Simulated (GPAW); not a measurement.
**CaSe (Fm-3m): refractive index against wavelength**

The refractive index of CaSe (Fm-3m) below the direct gap (2.98 eV on the mesh) is read from one computed spectrum, n = √(Re ε).

Cell: a, b, c = 4.180, 4.180, 4.180 Å (primitive vectors), 2 atoms.

Method: GPAW 26.7.0, PBE, RPA, k-mesh 10×10×10, local fields up to 60 eV, Lorentzian half width 0.15 eV.

Launch of the response step: `OMP_NUM_THREADS=1 python df.py`. The run took 97 s, its band step included, on 1 thread of Arm Neoverse V2 (shared host).

| wavelength (nm) | photon energy E (eV) | n |
| --- | --- | --- |
| 2000 | 0.620 | 2.2841 |
| 1550 | 0.800 | 2.2928 |
| 1310 | 0.946 | 2.3016 |
| 1064 | 1.165 | 2.3181 |
| 850 | 1.459 | 2.3475 |
| 700 | 1.771 | 2.3900 |
| 633 | 1.959 | ? |

In the single-oscillator model n² − 1 = E₀E_d/(E₀² − E²), so 1/(n² − 1) = E₀/E_d − E²/(E₀E_d) is linear in E².

Working, on the rows shown:

| x = E² (eV²) | y = 1/(n² − 1) |
| --- | --- |
| 0.384302 | 0.237129 |
| 0.639837 | 0.234911 |
| 0.895757 | 0.232701 |
| 1.35784 | 0.228645 |
| 2.12762 | 0.221692 |
| 3.13716 | 0.21222 |

Means: x̄ = 1.4238, ȳ = 0.22788. Σ(x − x̄)(y − ȳ) = -0.04891, Σ(x − x̄)² = 5.409. Slope = -0.04891 / 5.409 = -0.009042; intercept = ȳ − slope · x̄ = 0.24076. Turned back into n, the line misses the rows shown by at most 0.0008.

Task: Predict the last column of the withheld row from the fit.

Result: At x = 3.8364 the line gives y = 0.20607, that is 2.4192. The run gave 2.4227, so the extrapolation is off by 0.0035, 2 % of the range in the table.

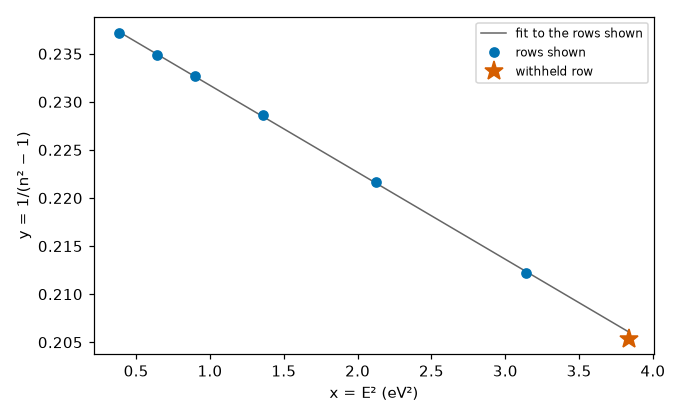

Refitted with all rows, the slope is -0.009182 and the intercept 0.2409. These give E₀ = √(intercept/−slope) = 5.12 eV and E_d = E₀/intercept = 21.3 eV; E₀ is 1.7 times the direct gap. The electronic limit at long wavelengths, without lattice vibrations, is n = √(1 + 1/intercept) = 2.270. The cell comes from an older database entry, whose edges can be off by a per cent or so. Excitons are left out; PBE gaps are as a rule too small. The values come from a sum over the points of one k-mesh and carry its error, which grows as the direct gap shrinks. Spin-orbit coupling is left out.
